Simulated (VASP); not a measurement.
# ZnGeP₂: zone-centre modes as displacements

ZnGeP₂, tetragonal, space group I4̄2d (No. 122). The arrows show how the atoms move in three of the vibrations at the zone centre; half a period later all arrows turn round. Modes computed with LDA in VASP (6 × 6 × 6 k-points), at the computed lattice constants.

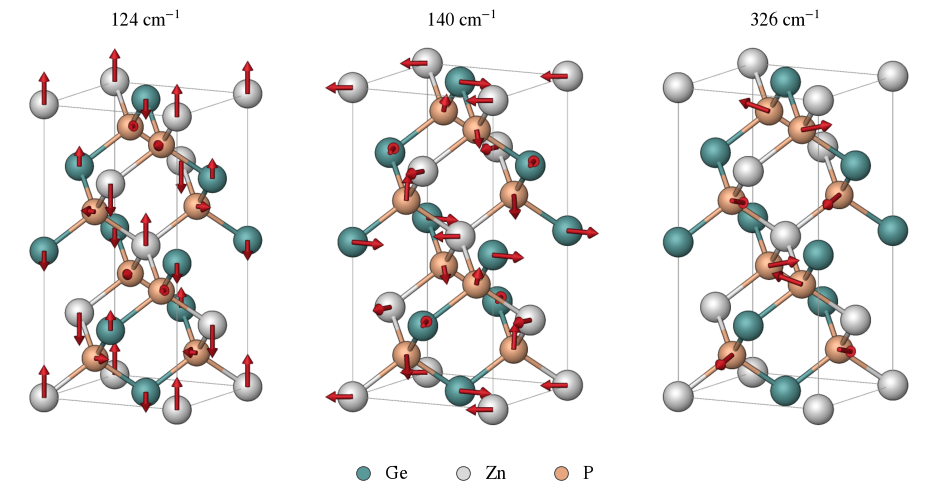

- The mode at 124 cm⁻¹: Zn has 60 % of the kinetic energy.
- The mode at 140 cm⁻¹ is twofold, so the motion can also point elsewhere; in it Ge has 52 % of the kinetic energy.
- The mode at 326 cm⁻¹: the Ge atoms and the Zn atoms stay at rest and the P atoms move.

The run says nothing on whether this crystal structure is the stable one.

Measured cost: 16 min on 8 MPI ranks of Intel Xeon 6975P-C (Granite Rapids), shared host (VASP, finite displacements, LDA, ZnGeP2, 8 atoms, k-mesh 6×6×6, cutoff 450 eV).
